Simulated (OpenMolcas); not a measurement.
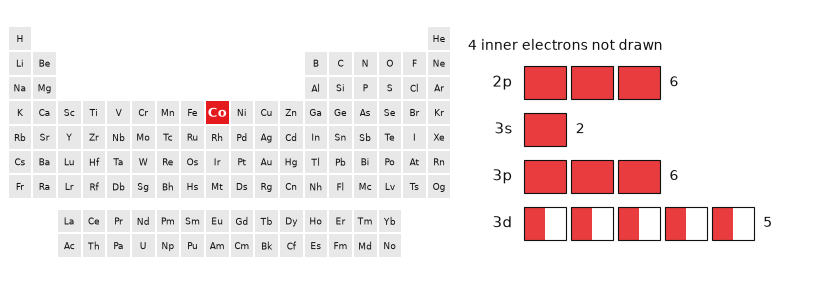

Left, the place of cobalt in the periodic table; right, the outer shells of the leading configuration of the lowest level: a box for each of the 2l + 1 orbitals, shaded by the share of the shell that is filled, with the electron count at the right.

## Run report: Co⁴⁺, multiconfigurational calculation (part 1 of 2)

System: Co⁴⁺, among 5 point charges of −1.6 e at 1.72 Å, square pyramid (C4v), axial distortion 1.13, whose field is part of the energies.
Method: state-averaged CASSCF, active space 5 electrons in the shell 3d, basis ANO-RCC-VDZP, DKH2 scalar Hamiltonian, spin-orbit coupling by RASSI with atomic mean-field integrals (OpenMolcas).

The input:
```
&GATEWAY
Coord
1

Co 0.0 0.0 0.0
Basis=ANO-RCC-VDZP
Group=NoSym
NoMove
AngMom=0.0 0.0 0.0
AMFI
XField
5 Angstrom 0
1.720000 0.000000 0.000000 -1.600000
0.000000 1.720000 0.000000 -1.600000
-1.720000 0.000000 0.000000 -1.600000
0.000000 -1.720000 0.000000 -1.600000
0.000000 0.000000 1.943600 -1.600000
&SEWARD
&RASSCF
FileOrb=start.orb
Symmetry=1
Spin=6
nActEl=5 0 0
Inactive=9
Ras2=5
CIRoot=1 1 1
SDav=1
CIMx=300
Iter=120 100
PrWF=0.3
OrbListing=Nothing
MaxOrb=0
>>> COPY $Project.JobIph JOB001
&RASSCF
FileOrb=start.orb
Symmetry=1
Spin=4
nActEl=5 0 0
Inactive=9
Ras2=5
CIRoot=24 24 1
SDav=24
CIMx=300
Iter=120 100
PrWF=0.3
OrbListing=Nothing
MaxOrb=0
>>> COPY $Project.JobIph JOB002
&RASSCF
FileOrb=start.orb
Symmetry=1
Spin=2
nActEl=5 0 0
Inactive=9
Ras2=5
CIRoot=75 75 1
SDav=75
CIMx=300
Iter=120 100
PrWF=0.3
OrbListing=Nothing
MaxOrb=0
>>> COPY $Project.JobIph JOB003
&RASSI
NrOfJobIphs=3 1 24 75
1
1 2 3 4 5 6 7 8 9 10 11 12 13 14 15 16 17 18 19 20 21 22 23 24
1 2 3 4 5 6 7 8 9 10 11 12 13 14 15 16 17 18 19 20 21 22 23 24 25 26 27
28 29 30 31 32 33 34 35 36 37 38 39 40 41 42 43 44 45 46 47 48 49 50 51
52 53 54 55 56 57 58 59 60 61 62 63 64 65 66 67 68 69 70 71 72 73 74 75
IphNames
JOB001
JOB002
JOB003
EJob
SpinOrbit
DIPRint=1.0
SOCoupling=1000.0
Subsets=2
Property=9
'ANGMOM' 1 'ANGMOM' 2 'ANGMOM' 3 'MLTPL  1' 1 'MLTPL  1' 2 'MLTPL  1' 3
'AMFI' 1 'AMFI' 2 'AMFI' 3
SOProperty=3
'ANGMOM' 1 'ANGMOM' 2 'ANGMOM' 3
```

The file start.orb holds starting orbitals from an earlier step. A driver script formed the levels outside the program, from RASSI's spin-orbit matrix and the active-space energies, averaged over the components of each term or state.

Command:
```bash
OMP_NUM_THREADS=1 MOLCAS_MEM=1689 MOLCAS_PROJECT=a pymolcas a.inp > a.log  # once for each step of the input, in one work folder
```

Log (extracts):
```
--- SEWARD ---
Basis set label: CO.ANO-RCC...5S4P2D1F.

      Electronic valence basis set:
      ------------------
      Associated Effective Charge  27.000000 au
      Associated Actual Charge     27.000000 au
      Nuclear Model: Point charge

      Shell  nPrim  nBasis  Cartesian Spherical Contaminant
         s      21       5        X
         p      15       4        X
         d      10       2                 X
         f       6       1                 X
                  Relativistic Douglas-Kroll-Hess integrals:
                    - DKH order of Hamiltonian: 2
                    - DKH order of Properties : 0
                  Atomic mean-field integrals
--- RASSCF ---
Wave function specifications:
      -----------------------------

      Number of closed shell electrons          18
      Number of electrons in active shells       5
      Max number of holes in RAS1 space          0
      Max nr of electrons in RAS3 space          0
      Number of inactive orbitals                9
      Number of active orbitals                  5
      Number of secondary orbitals              20
      Spin quantum number                      2.5
      State symmetry                             1
Orbital specifications:
      -----------------------

      Symmetry species                           1
                                                 a
      Frozen orbitals                            0
      Inactive orbitals                          9
      Active orbitals                            5
      RAS1 orbitals                              0
      RAS2 orbitals                              5
      RAS3 orbitals                              0
      Secondary orbitals                        20
      Deleted orbitals                           0
      Number of basis functions                 34
      Number of CSFs                             1
      Number of root(s) required                 1
      Iter CI   SX   CI       RASSCF       Energy    max ROT     max BLB   max BLB  Level Ln srch  Step   QN
          iter iter root      energy       change     param      element    value   shift minimum  type update
 Nr of preliminary CI iterations:   1
      Total energies have been shifted. Add                -1000.00 au
        1   1    7    1  -396.89735888    0.00E+00  -2.33E-01*   8  21 1 -7.32E-01*  0.00   0.00    SX    NO
        2   1    8    1  -397.63322997   -7.36E-01* -3.01E-02    9  22 1  3.28E-01*  0.02   0.00    SX    NO
        3   1    7    1  -397.65895712   -2.57E-02*  2.69E-02    8  21 1 -5.82E-02*  0.00   0.00    SX    NO
        4   1    7    1  -397.66251428   -3.56E-03* -1.34E-02    9  22 1  4.35E-02*  0.00   0.00    SX    NO
        5   1    7    1  -397.66345050   -9.36E-04* -4.81E-03    7  20 1 -2.23E-02*  0.00   0.64    QN   YES
        6   1    6    1  -397.66387872   -4.28E-04*  4.34E-04    8  21 1 -5.22E-04*  0.00   1.03    QN   YES
        7   1    5    1  -397.66387922   -4.98E-07*  2.65E-04   12  16 1  2.01E-04*  0.00   0.86    QN   YES
        8   1    5    1  -397.66387925   -3.73E-08* -7.29E-05   12  16 1 -7.79E-05   0.00   0.70    QN   YES
        9   1    3    1  -397.66387926   -1.03E-08*  1.99E-06    9  12 1  5.63E-06   0.00   0.99    QN   YES
       10   1    3    1  -397.66387926   -3.14E-11  -3.77E-07   12  31 1 -9.35E-07   0.00   1.01    QN   YES
      Convergence after 10 iterations
       11   1    3    1  -397.66387926    1.59E-12  -3.77E-07    9  12 1  2.06E-07   0.00   1.01    QN   YES
      Natural orbitals and occupation numbers for root  1
      sym 1:   1.000000   1.000000   1.000000   1.000000   1.000000
::    RASSCF root number  1 Total energy:  -1397.66387926
--- RASSCF ---
Wave function specifications:
      -----------------------------

      Number of closed shell electrons          18
      Number of electrons in active shells       5
      Max number of holes in RAS1 space          0
      Max nr of electrons in RAS3 space          0
      Number of inactive orbitals                9
      Number of active orbitals                  5
      Number of secondary orbitals              20
      Spin quantum number                      1.5
      State symmetry                             1
Orbital specifications:
      -----------------------

      Symmetry species                           1
                                                 a
      Frozen orbitals                            0
      Inactive orbitals                          9
      Active orbitals                            5
      RAS1 orbitals                              0
      RAS2 orbitals                              5
      RAS3 orbitals                              0
      Secondary orbitals                        20
      Deleted orbitals                           0
      Number of basis functions                 34
      Number of CSFs                            24
      Number of root(s) required                24
      Iter CI   SX   CI       RASSCF       Energy    max ROT     max BLB   max BLB  Level Ln srch  Step   QN
          iter iter root      energy       change     param      element    value   shift minimum  type update
 Nr of preliminary CI iterations:   1
      Total energies have been shifted. Add                -1000.00 au
        1   1    7    0  -397.41897613    0.00E+00  -1.45E-02   10  23 1 -2.54E-02*  0.00   0.00    SX    NO
        2   1    7    0  -397.42011780   -1.14E-03* -5.50E-03    8  20 1 -2.14E-02*  0.00   0.00    SX    NO
        3   1    7    0  -397.42030589   -1.88E-04* -3.27E-03    8  20 1  9.47E-03*  0.00   0.00    SX    NO
        4   1    7    0  -397.42035942   -5.35E-05* -1.77E-03    8  20 1 -5.41E-03*  0.00   0.00    SX    NO
        5   1    6    0  -397.42037558   -1.62E-05* -6.26E-04    8  20 1  2.94E-03*  0.00   0.65    QN   YES
        6   1    4    0  -397.42038250   -6.92E-06* -3.71E-05   12  16 1  2.15E-05   0.00   1.00    QN   YES
        7   1    4    0  -397.42038251   -3.64E-10  -1.49E-05   12  16 1 -1.44E-05   0.00   0.61    QN   YES
      Convergence after  7 iterations
        8   1    4    0  -397.42038251   -2.60E-10  -1.49E-05   12  31 1  1.95E-07   0.00   0.61    QN   YES
      Natural orbitals and occupation numbers for root  1
      sym 1:   1.025184   0.490823   0.953696   1.508527   1.021770
      Natural orbitals and occupation numbers for root  2
      sym 1:   1.508527   1.025184   0.490823   0.953696   1.021770
      Natural orbitals and occupation numbers for root  3
      sym 1:   1.000000   0.711187   1.288813   1.000000   1.000000
::    RASSCF root number  1 Total energy:  -1397.47988423
::    RASSCF root number  2 Total energy:  -1397.47988423
::    RASSCF root number  3 Total energy:  -1397.47701746
::    RASSCF root number  4 Total energy:  -1397.47563114
::    RASSCF root number  5 Total energy:  -1397.47427839
::    RASSCF root number  6 Total energy:  -1397.47427839
::    RASSCF root number  7 Total energy:  -1397.47415628
::    RASSCF root number  8 Total energy:  -1397.47270732
::    RASSCF root number  9 Total energy:  -1397.46990740
::    RASSCF root number 10 Total energy:  -1397.45147163
::    RASSCF root number 11 Total energy:  -1397.45147163
::    RASSCF root number 12 Total energy:  -1397.43493449
::    RASSCF root number 13 Total energy:  -1397.43433829
::    RASSCF root number 14 Total energy:  -1397.43060505
::    RASSCF root number 15 Total energy:  -1397.42294790
::    RASSCF root number 16 Total energy:  -1397.41832288
::    RASSCF root number 17 Total energy:  -1397.41832288
::    RASSCF root number 18 Total energy:  -1397.34282020
::    RASSCF root number 19 Total energy:  -1397.33960751
::    RASSCF root number 20 Total energy:  -1397.33960751
::    RASSCF root number 21 Total energy:  -1397.33774340
::    RASSCF root number 22 Total energy:  -1397.33096990
::    RASSCF root number 23 Total energy:  -1397.33096990
::    RASSCF root number 24 Total energy:  -1397.32730212
--- RASSCF ---
Wave function specifications:
      -----------------------------

      Number of closed shell electrons          18
      Number of electrons in active shells       5
      Max number of holes in RAS1 space          0
      Max nr of electrons in RAS3 space          0
      Number of inactive orbitals                9
      Number of active orbitals                  5
      Number of secondary orbitals              20
      Spin quantum number                      0.5
      State symmetry                             1
Orbital specifications:
      -----------------------

      Symmetry species                           1
                                                 a
      Frozen orbitals                            0
      Inactive orbitals                          9
      Active orbitals                            5
      RAS1 orbitals                              0
      RAS2 orbitals                              5
      RAS3 orbitals                              0
      Secondary orbitals                        20
      Deleted orbitals                           0
      Number of basis functions                 34
      Number of CSFs                            75
      Number of root(s) required                75
      Iter CI   SX   CI       RASSCF       Energy    max ROT     max BLB   max BLB  Level Ln srch  Step   QN
          iter iter root      energy       change     param      element    value   shift minimum  type update
 Nr of preliminary CI iterations:   1
      Total energies have been shifted. Add                -1000.00 au
        1   1    7    0  -397.27513454    0.00E+00  -8.66E-03   10  23 1 -1.53E-02*  0.00   0.00    SX    NO
        2   1    7    0  -397.27555463   -4.20E-04* -3.30E-03    9  21 1 -1.31E-02*  0.00   0.00    SX    NO
        3   1    7    0  -397.27562273   -6.81E-05* -1.96E-03    9  21 1  5.70E-03*  0.00   0.00    SX    NO
        4   1    6    0  -397.27564208   -1.93E-05* -1.05E-03    9  21 1 -3.27E-03*  0.00   0.00    SX    NO
        5   1    6    0  -397.27564786   -5.78E-06* -3.72E-04    9  21 1  1.77E-03*  0.00   0.65    QN   YES
        6   1    4    0  -397.27565030   -2.45E-06* -8.71E-06   12  16 1  5.13E-06   0.00   1.00    QN   YES
        7   1    4    0  -397.27565030   -3.12E-11  -3.16E-06   12  16 1 -2.90E-06   0.00   0.67    QN   YES
      Convergence after  7 iterations
        8   1    4    0  -397.27565030   -1.23E-11  -3.16E-06   12  31 1  6.93E-08   0.00   0.67    QN   YES
      Natural orbitals and occupation numbers for root  1
      sym 1:   0.502639   1.389815   0.645217   1.389815   1.072513
      Natural orbitals and occupation numbers for root  2
      sym 1:   0.528955   1.054584   0.837591   1.410314   1.168556
      Natural orbitals and occupation numbers for root  3
      sym 1:   1.168556   1.410314   0.837591   1.054584   0.528955
::    RASSCF root number  1 Total energy:  -1397.39834276
::    RASSCF root number  2 Total energy:  -1397.39703184
::    RASSCF root number  3 Total energy:  -1397.39703184
::    RASSCF root number  4 Total energy:  -1397.39469204
::    RASSCF root number  5 Total energy:  -1397.39428988
::    RASSCF root number  6 Total energy:  -1397.39396646
::    RASSCF root number  7 Total energy:  -1397.39357282
::    RASSCF root number  8 Total energy:  -1397.39357282
::    RASSCF root number  9 Total energy:  -1397.39191958
::    RASSCF root number 10 Total energy:  -1397.39149672
::    RASSCF root number 11 Total energy:  -1397.39146875
::    RASSCF root number 12 Total energy:  -1397.39138825
::    RASSCF root number 13 Total energy:  -1397.39138825
::    RASSCF root number 14 Total energy:  -1397.36864175
::    RASSCF root number 15 Total energy:  -1397.36325058
::    RASSCF root number 16 Total energy:  -1397.36325058
::    RASSCF root number 17 Total energy:  -1397.35818323
::    RASSCF root number 18 Total energy:  -1397.35716209
::    RASSCF root number 19 Total energy:  -1397.35440170
::    RASSCF root number 20 Total energy:  -1397.35281921
::    RASSCF root number 21 Total energy:  -1397.35281921
::    RASSCF root number 22 Total energy:  -1397.35154293
::    RASSCF root number 23 Total energy:  -1397.35154293
::    RASSCF root number 24 Total energy:  -1397.34499991
::    RASSCF root number 25 Total energy:  -1397.34429827
::    RASSCF root number 26 Total energy:  -1397.34009543
::    RASSCF root number 27 Total energy:  -1397.34002197
::    RASSCF root number 28 Total energy:  -1397.34002197
::    RASSCF root number 29 Total energy:  -1397.33910628
::    RASSCF root number 30 Total energy:  -1397.33697323
```

(Continued in part 2.) Outcome of the run: converged.

Time and hardware: the OpenMolcas run behind this took 21 s of wall time on one thread of Intel Xeon Gold 6455B (Sapphire Rapids). The host was shared, so the time is rough.
